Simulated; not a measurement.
# How the atoms sit in KTaO₃

KTaO₃ in the cubic space group Pm3̄m, with a = 4.023 Å. Cell and atoms were relaxed with PBE.

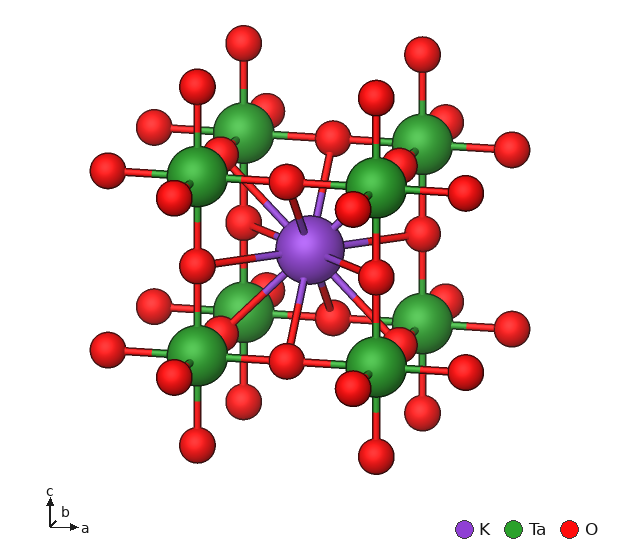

Atoms beyond the cell are drawn where they complete the neighbours of those inside.

## Questions

1. By how many O atoms is K surrounded, and in which shape?
2. How many O atoms surround each Ta, and how are they arranged?

## Answers

1. Twelve O, at the corners of a regular cuboctahedron, 2.84 Å away.
2. Six O, at the corners of a regular octahedron, 2.01 Å away.

Run time: 3.7 s on 4 threads of Intel Xeon Platinum 8259CL at 2.50GHz (Skylake/Cascade Lake), shared host (cell relaxation, PBE, KTaO3, 5 atoms, k-mesh 8×8×8, cutoff 420 eV).
